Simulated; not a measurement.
## AlNi3: single-point calculation

The run: single-point calculation of AlNi3 (P6₃/mmc, 8 atoms in the cell). Method and program: DFT PBE, scalar-relativistic, plane waves, PAW, spin-polarised.

The structure derives from a Materials Project entry. Figures and captions count atoms from 1; the log counts them from 0 in places.

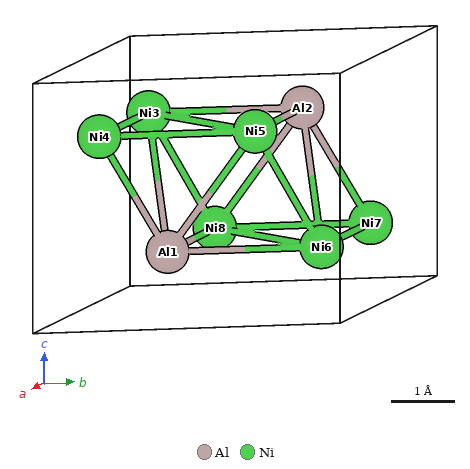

Fig. 1: The structure (ball-and-stick view of the cell of the calculation, seen slightly off an axis; atoms are numbered from 1 in the order of the input). An atom can appear more than once, as a periodic image. Near neighbours in the periodic cell (some may lie outside the picture): Al has 12 Ni at 2.50 Å; Ni has 4 Al at 2.50 Å and 8 Ni at 2.47 to 2.54 Å.

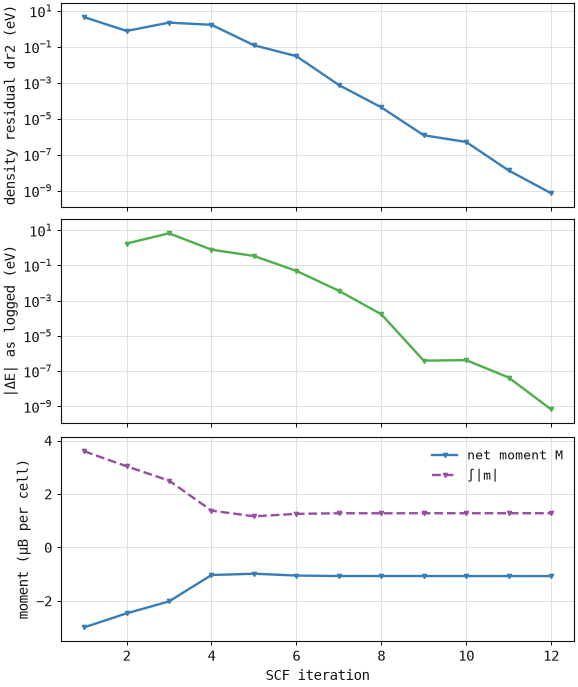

Fig. 2: Convergence of the self-consistent field: density residual dr2, size of the energy change and magnetic moment against the SCF iteration. The residual comes down, with one marked jump up, by a factor of about 3, at step 3. The net moment goes from −3.0 to −1.1 μB per cell.

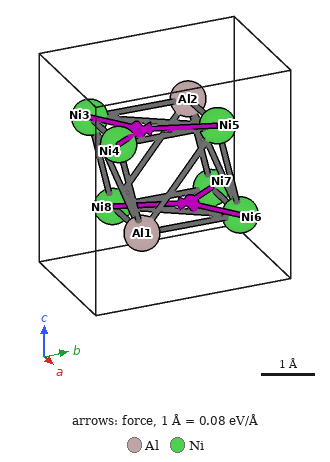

Fig. 3: Forces on the atoms as pink arrows (ball-and-stick view of the cell of the calculation, seen slightly off an axis; atoms are numbered from 1 in the order of the input). The largest act on all 6 Ni atoms (0.12 eV/Å). The geometry is not a stationary point of this energy.

These pictures come from the run below.

**The input**
```yaml
crystal:
  lattice:
    - [5.0091156652, 0.0, 0.0]
    - [-2.5045578326, 4.3380214166, 0.0]
    - [0.0, 0.0, 4.04025638]
  atoms:
    - { symbol: Al, position: [0.66666667, 0.33333333, 0.25] }
    - { symbol: Al, position: [0.33333333, 0.66666667, 0.75] }
    - { symbol: Ni, position: [0.32852, 0.16426, 0.75], spin: -2.0 }
    - { symbol: Ni, position: [0.83574, 0.16426, 0.75], spin: -2.0 }
    - { symbol: Ni, position: [0.83574, 0.67148, 0.75], spin: -2.0 }
    - { symbol: Ni, position: [0.67148, 0.83574, 0.25], spin: -2.0 }
    - { symbol: Ni, position: [0.16426, 0.83574, 0.25], spin: -2.0 }
    - { symbol: Ni, position: [0.16426, 0.32852, 0.25], spin: -2.0 }
basis:
  ecutwfc: 420
kpoints:
  mp_grid: { grid: [6, 6, 4] }
hamiltonian:
  xc: pbe
scf:
  occupations: { method: gaussian, width: 0.1 }
output:
  forces: true
  stress: true
  eigenvalues: true
  populations: true
magnetization:
  spin_polarized: true
```

Launched with:
```bash
dft run input.yaml --threads 2 --pin off --max-ram 5120MiB --backend cpu --events-out ev --progress --plain --runs-dir out
```

**What the program printed**
```
Engine: dft, x86_64-unknown-linux-gnu
Pseudopotentials: kind: paw
Pseudopotential: Al, paw, valence charge 3, recommended cutoff 420 eV (normal), Al.paw
Pseudopotential: Ni, paw, valence charge 18, recommended cutoff 420 eV (normal), Ni.paw
Functional definition: PBE
  parameter kappa = 0.804
  parameter beta = 0.06672455060314922
  exchange = pbe_x(kappa = kappa, mu = beta*pi^2/3)
  correlation = pbe_c(beta = beta)
Crystal: 8 atoms, lattice volume = 87.793 Å³
Basis set: ecut = 420 eV, 1687 PW (Γ), exchange–correlation on 72×72×60 points (8 copies of the dense FFT grid, shifted against one another)
Bands: 76, of which v1, the nominal top of the filled ones, is band 57 counted from 1 (56 counted from 0)
Symmetry: 24 space group operations
Space group: P63/mmc (ITA 194), of the structure as read, at distance tolerance 4.4e-5 Å
Magnetic group: BNS 194.263 (UNI 1493), of the structure as read, at distance tolerance 4.4e-5 Å
k-points: 21 of 144
Non-local potential: Al, projectors of the file, l = 0: 2, l = 1: 2, l = 2: 1
Non-local potential: Ni, projectors of the file, l = 0: 3, l = 1: 2, l = 2: 3, l = 3: 1
PAW form: soft (Blöchl's): semilocal exchange-correlation on the pseudo side does not see the compensation charge
PAW one-centre angular grid: Al, 110 points (default); XC on 64 Gauss nodes
PAW one-centre angular grid: Ni, 590 points (default); XC on 64 Gauss nodes
Initial density: superposition of atomic densities (chi_scale 0.1, normalization cell)
Starting moments: Σ|m| = 12 μB on 6 of 8 sites
Initial wavefunctions: pseudopotential atomic-orbital guess
Functional: x = pbe(κ = 0.804, μ = 0.2195149727645171), c = pbe(β = 0.06672455060314922)
SCF iter   1: F=—  HF=-36112.774484 eV  |F-HF|=—  |Δ(HF+E_count)|=         —  Δρ=2.10e-1 (↑1.32e-1 ↓2.10e-1)  dr2=4.52e0  dr2_m=2.30e1  M=-2.988 μB ∫|m|=3.601 μB  β_m=0.30  ethr=3.10e-3  ⟨swp⟩=5.6  Hψ=11926  notcnv=0  defer=22
Mixer restart at iter 1: flushing history
preconditioner: auto → Kerker (q_TF=auto, 2.850 Å⁻¹)  [metal: Δε(μ)=0.041 eV  Ē_g=9.280 eV  σ=0.100 eV  W_gap=0.23  n_scr=26 (ndim 8)  ℏωp=32.2 eV  f_vac=0.000  D(μ)=6.05/eV (n_scr^D=70)]
spin=Collinear: Kerker preconditioning applied to the charge; magnetization (m = ρ↑ − ρ↓) channel mixes plain (no charge-response kernel on spin).
SCF iter   2: F=—  HF=-36111.030482 eV  |F-HF|=—  |Δ(HF+E_count)|=    1.74e0  Δρ=1.45e-1 (↑1.45e-1 ↓1.19e-1)  dr2=7.70e-1  dr2_m=1.38e1  M=-2.464 μB ∫|m|=3.038 μB  β_m=0.63  ethr=3.10e-3  ⟨swp⟩=2.2  Hψ=4998  notcnv=0  defer=422
SCF iter   3: F=—  HF=-36117.708295 eV  |F-HF|=—  |Δ(HF+E_count)|=    6.68e0  Δρ=7.66e-2 (↑1.62e-2 ↓7.66e-2)  dr2=2.23e0  dr2_m=1.32e0  M=-2.017 μB ∫|m|=2.502 μB  β_m=0.65  ethr=6.75e-4  ⟨swp⟩=3.4  Hψ=6846  notcnv=0  defer=422
SCF iter   4: F=—  HF=-36116.923557 eV  |F-HF|=—  |Δ(HF+E_count)|=   7.85e-1  Δρ=3.97e-2 (↑3.97e-2 ↓9.33e-3)  dr2=1.69e0  dr2_m=2.13e-1  M=-1.030 μB ∫|m|=1.379 μB  β_m=0.78  ethr=6.75e-4  ⟨swp⟩=3.0  Hψ=6641  notcnv=0  defer=432
SCF iter   5: F=—  HF=-36116.578130 eV  |F-HF|=—  |Δ(HF+E_count)|=   3.45e-1  Δρ=1.47e-2 (↑1.47e-2 ↓3.83e-3)  dr2=1.23e-1  dr2_m=3.32e-2  M=-0.981 μB ∫|m|=1.167 μB  β_m=0.86  ethr=6.75e-4  ⟨swp⟩=2.9  Hψ=5084  notcnv=0  defer=430
SCF iter   6: F=—  HF=-36116.627103 eV  |F-HF|=—  |Δ(HF+E_count)|=   4.90e-2  Δρ=5.58e-3 (↑5.58e-3 ↓2.70e-3)  dr2=3.03e-2  dr2_m=2.11e-3  M=-1.050 μB ∫|m|=1.257 μB  β_m=0.93  ethr=1.08e-4  ⟨swp⟩=2.4  Hψ=4577  notcnv=0  defer=424
SCF iter   7: F=—  HF=-36116.630754 eV  |F-HF|=—  |Δ(HF+E_count)|=   3.65e-3  Δρ=6.01e-4 (↑6.01e-4 ↓5.03e-4)  dr2=7.54e-4  dr2_m=6.37e-6  M=-1.068 μB ∫|m|=1.282 μB  β_m=0.97  ethr=2.66e-5  ⟨swp⟩=2.0  Hψ=4435  notcnv=0  defer=424
SCF iter   8: F=—  HF=-36116.630585 eV  |F-HF|=—  |Δ(HF+E_count)|=   1.69e-4  Δρ=2.74e-4 (↑2.74e-4 ↓9.34e-5)  dr2=4.30e-5  dr2_m=2.04e-5  M=-1.067 μB ∫|m|=1.280 μB  β_m=0.98  ethr=6.61e-7  ⟨swp⟩=2.0  Hψ=4612  notcnv=0  defer=424
SCF iter   9: F=—  HF=-36116.630585 eV  |F-HF|=—  |Δ(HF+E_count)|=   3.93e-7  Δρ=3.83e-5 (↑3.60e-5 ↓3.83e-5)  dr2=1.20e-6  dr2_m=4.84e-7  M=-1.068 μB ∫|m|=1.282 μB  β_m=0.97  ethr=3.77e-8  ⟨swp⟩=2.0  Hψ=5435  notcnv=0  defer=424
SCF iter  10: F=—  HF=-36116.630585 eV  |F-HF|=—  |Δ(HF+E_count)|=   4.19e-7  Δρ=2.00e-5 (↑2.00e-5 ↓9.17e-6)  dr2=5.08e-7  dr2_m=3.12e-8  M=-1.069 μB ∫|m|=1.282 μB  β_m=0.99  ethr=1.05e-9  ⟨swp⟩=1.9  Hψ=4599  notcnv=0  defer=424
SCF iter  11: F=—  HF=-36116.630585 eV  |F-HF|=—  |Δ(HF+E_count)|=   4.32e-8  Δρ=3.02e-6 (↑3.02e-6 ↓2.07e-6)  dr2=1.32e-8  dr2_m=3.24e-10  M=-1.069 μB ∫|m|=1.282 μB  β_m=0.99  ethr=4.46e-10  ⟨swp⟩=2.0  Hψ=4068  notcnv=0  defer=424
SCF iter  12: F=-36116.630585 eV  HF=-36116.630585 eV  |F-HF|=7.64e-10  |Δ(HF+E_count)|=  6.69e-10  Δρ=7.52e-7 (↑7.52e-7 ↓4.77e-7)  dr2=7.12e-10  dr2_m=2.09e-11  M=-1.069 μB ∫|m|=1.282 μB  ethr=1.16e-11  ⟨swp⟩=8.0  Hψ=14683  notcnv=0
SCF 1 converged in 12 iterations: F = -36116.630585 eV  dr2 = 7.12e-10
  greatest PAW one-centre occupation: 1.001 electrons in one spin orbital (limit 2), on the Ni atom at site 5 (counted from 0), in its partial waves of l = 1
SCF converged after 12 iterations
Magnetization: -1.0686 μB (56.4657 up, 57.5343 down)
Absolute magnetization: 1.2831 μB (∫|ρ↑−ρ↓|, with the PAW one-centre terms)
Spin contamination: 0.0120 ħ² per cell (⟨S²⟩ above its minimum at these occupations)
Per-site moments (μB) at R_I (Å): [(0.010311627890018086, 1.0298198433854606), (0.01031162789001802, 1.0298198433854606), (-0.19427518145244693, 1.018211707222572), (-0.194275181452447, 1.018211707222572), (-0.1942751814524464, 1.0182117072225723), (-0.1942751814524467, 1.0182117072225723), (-0.1942751814524468, 1.0182117072225723), (-0.19427518145244627, 1.0182117072225723)]
Free energy (F): -36116.630585 eV
Harris-Foulkes:  -36116.630585 eV  (|F-HF|=7.64e-10)
Internal energy: -36116.584843 eV  (E = F + TS)
E sigma→0 (E₀):  -36116.607714 eV
Entropy (-TS):   -0.045742 eV (-5.718 meV/atom)
Fermi energy:    16.441129 eV
--- Per-component energies (eV) ---
  E_band       = -1806.697259
  E_kinetic    = 1758.747919
  E_local      = -23957.930732  (includes V_loc(G=0)·N_el)
  E_nonlocal   = 3836.612410
  E_hartree    = 10224.446715
  E_xc         = -595.011838
  E_vxc        = -722.996501  (∫ρ·V_xc dr)
  E_paw        = -10719.060552  (= ΣΔE_a)
  E_vpaw       = -3170.031933  (= ΣTr[D̂ρ^β])
  E_aug_tail   = 0.003066  (compensation charges beyond the density's cutoff)
  E_ewald      = -16664.391831
  E_smearing   = -0.045742  (= −TS)
  E_closure    = -0.000000  (closes the sum)
  Σ components = -36116.630585   (vs F -36116.630585, Δ=0.00e0)
--- Forces (eV/Å), atoms counted from 1 ---
  atom   1  Al    -0.00000000    -0.00000000    -0.00000000
  atom   2  Al     0.00000000     0.00000000     0.00000000
  atom   3  Ni     0.10673916     0.06162589    -0.00000000
  atom   4  Ni    -0.10673916     0.06162589    -0.00000000
  atom   5  Ni     0.00000000    -0.12325177     0.00000000
  atom   6  Ni    -0.10673916    -0.06162589     0.00000000
  atom   7  Ni     0.10673916    -0.06162589     0.00000000
  atom   8  Ni     0.00000000     0.12325177    -0.00000000
  max |Σ_I F_I| component: 3.70e-17 eV/Å
--- Stress (GPa, compression-positive) ---
        7.063335       0.000000       0.000000
       -0.000000       7.063335       0.000000
        0.000000       0.000000       6.539766
  P = ⅓ Tr σ = 6.8888 GPa (68.888 kbar)
--- Band table (eV; the first three rows and the last of 42) ---
  k-point 0 ↑: bands = ["-86.4600", "-86.4378", "-86.4378", "-86.4350", "-86.4255", "-86.4255", "-46.9381", "-46.9298", "-46.9002", "-46.9002", "-46.8938", "-46.8858", "-46.8858", "-46.8812", "-46.8812", "-46.8524", "-46.8024", "-46.8024", "-46.7966", "-46.7766", "-46.7690", "-46.7690", "-46.7685", "-46.7685", "6.1943", "10.8627", "12.3462", "12.3462", "12.5120", "12.5663", "12.6227", "12.8722", "12.8722", "13.2410", "13.2410", "13.4937", "13.4937", "14.2605", "14.2919", "14.4857", "14.5955", "14.5955", "14.8060", "14.8060", "14.8819", "15.3937", "15.3937", "15.5060", "15.5060", "15.7303", "15.7303", "15.7726", "15.7726", "16.1832", "16.4667", "16.5850", "16.6063", "17.3095", "17.3095", "17.5080", "18.5314", "18.5314", "20.4529", "22.9512", "24.0890", "24.0890", "24.1745", "24.1745", "25.5091", "25.5091", "25.5499", "26.7443", "27.4332", "27.4332", "27.8501", "29.2307"]
  k-point 1 ↑: bands = ["-86.4564", "-86.4387", "-86.4360", "-86.4360", "-86.4273", "-86.4273", "-46.9311", "-46.9286", "-46.9224", "-46.9224", "-46.9021", "-46.9021", "-46.8826", "-46.8447", "-46.8447", "-46.8443", "-46.8048", "-46.7993", "-46.7993", "-46.7964", "-46.7694", "-46.7694", "-46.7692", "-46.7692", "6.7826", "10.3484", "11.8637", "12.2418", "12.5172", "12.5172", "12.7919", "12.7919", "13.0454", "13.4012", "13.4012", "13.6901", "13.6901", "13.7809", "14.2426", "14.7400", "14.7402", "14.7402", "15.1667", "15.1667", "15.2266", "15.3012", "15.3012", "15.3135", "15.3135", "15.7951", "15.7951", "15.8322", "15.8322", "16.0299", "16.1930", "16.5060", "16.5888", "16.8575", "16.8575", "17.4765", "18.1443", "18.1443", "21.7773", "22.0947", "22.0947", "22.3933", "22.3933", "22.7205", "23.6258", "28.0022", "28.0022", "29.0772", "30.2267", "30.2267", "30.8895", "30.8895"]
  k-point 2 ↑: bands = ["-86.4475", "-86.4475", "-86.4316", "-86.4316", "-86.4316", "-86.4316", "-46.9270", "-46.9270", "-46.9239", "-46.9239", "-46.9239", "-46.9239", "-46.8426", "-46.8426", "-46.8246", "-46.8246", "-46.8094", "-46.8094", "-46.8094", "-46.8094", "-46.7703", "-46.7703", "-46.7703", "-46.7703", "8.4233", "8.4233", "11.7170", "11.7170", "12.6885", "12.6885", "12.6885", "12.6885", "13.7345", "13.7345", "13.7819", "13.7819", "13.7819", "13.7819", "14.4914", "14.4914", "15.1261", "15.1261", "15.1261", "15.1261", "15.3039", "15.3039", "15.3039", "15.3039", "15.4124", "15.4124", "15.8642", "15.8642", "15.8642", "15.8642", "16.5462", "16.5462", "16.9156", "16.9156", "16.9156", "16.9156", "16.9322", "16.9322", "21.3565", "21.3565", "21.3565", "21.3565", "21.4508", "21.4508", "28.1417", "28.1417", "30.6827", "30.6827", "30.6827", "30.6827", "33.1748", "33.1748"]
  k-point 20 ↓: bands = ["-86.6829", "-86.6829", "-86.6800", "-86.6800", "-86.6736", "-86.6736", "-47.1523", "-47.1523", "-47.1433", "-47.1433", "-47.1253", "-47.1253", "-47.0842", "-47.0842", "-47.0623", "-47.0623", "-47.0524", "-47.0524", "-47.0512", "-47.0512", "-47.0366", "-47.0366", "-47.0138", "-47.0138", "10.1316", "10.1316", "10.6720", "10.6720", "11.4448", "11.4448", "13.0160", "13.0160", "13.4979", "13.4979", "13.5995", "13.5995", "13.6537", "13.6537", "13.8288", "13.8288", "14.2319", "14.2319", "14.5704", "14.5704", "14.6362", "14.6362", "15.1551", "15.1551", "15.1621", "15.1621", "15.6507", "15.6507", "15.6799", "15.6799", "15.9375", "15.9375", "16.0899", "16.0899", "16.3016", "16.3016", "19.9863", "19.9863", "21.4444", "21.4444", "23.0459", "23.0459", "26.9192", "26.9192", "27.4667", "27.4667", "28.1150", "28.1150", "28.4318", "28.4318", "29.5371", "29.5371"]
--- Löwdin populations: 8 sites ---
  site symbol       q [e]    m [muB]
     0     Al      3.6328     0.0256
     1     Al      3.6328     0.0256
     2     Ni     17.6144    -0.1922
     3     Ni     17.6144    -0.1922
     4     Ni     17.6144    -0.1922
     5     Ni     17.6144    -0.1922
     6     Ni     17.6144    -0.1922
     7     Ni     17.6144    -0.1922
  spilling = 0.009195 (of n_electrons = 114.000000)
```

**File populations.tsv**
```
# site	symbol	l	j	q_up	q_dn
# orbitals = lowdin
# n_electrons = 114.000000
# spilling = 0.009195
0	Al	0_3S	-	0.577265	0.572339
0	Al	1_3P	-	1.251900	1.231274
1	Al	0_3S	-	0.577265	0.572339
1	Al	1_3P	-	1.251900	1.231274
2	Ni	0_3S	-	0.993831	0.993779
2	Ni	0_4S	-	0.356536	0.354388
2	Ni	1_3P	-	2.997378	2.997347
2	Ni	2_3D	-	4.363352	4.557763
3	Ni	0_3S	-	0.993831	0.993779
3	Ni	0_4S	-	0.356536	0.354388
3	Ni	1_3P	-	2.997378	2.997347
3	Ni	2_3D	-	4.363352	4.557763
4	Ni	0_3S	-	0.993831	0.993779
4	Ni	0_4S	-	0.356536	0.354388
4	Ni	1_3P	-	2.997378	2.997347
4	Ni	2_3D	-	4.363352	4.557763
5	Ni	0_3S	-	0.993831	0.993779
5	Ni	0_4S	-	0.356536	0.354388
5	Ni	1_3P	-	2.997378	2.997347
5	Ni	2_3D	-	4.363352	4.557763
6	Ni	0_3S	-	0.993831	0.993779
6	Ni	0_4S	-	0.356536	0.354388
6	Ni	1_3P	-	2.997378	2.997347
6	Ni	2_3D	-	4.363352	4.557763
7	Ni	0_3S	-	0.993831	0.993779
7	Ni	0_4S	-	0.356536	0.354388
7	Ni	1_3P	-	2.997378	2.997347
7	Ni	2_3D	-	4.363352	4.557763
```

**Summary**

| quantity | value |
| --- | --- |
| outcome | converged |
| space group (tolerance 0.01 Å) | P6₃/mmc (194) |
| electrons treated | 114 |
| free energy | −36116.6306 eV |
| Fermi energy | 16.441 eV |
| gap on the k-point mesh | none (metallic) |
| net moment of the cell | −1.07 μB |
| integrated absolute moment | 1.28 μB |
| pressure | 6.89 GPa |
| largest force (length of the vector) | 0.123 eV/Å |
| hardware | 2 threads of Intel Xeon @ 2.50GHz (Skylake/Cascade Lake), 189 GiB of memory available, shared host |
| wall time | 35 s (CPU time 65 s) |
| peak memory | 0.57 GiB |

**Remarks**

The cell is under a pressure of 6.9 GPa at this level, so it is not at its equilibrium volume.
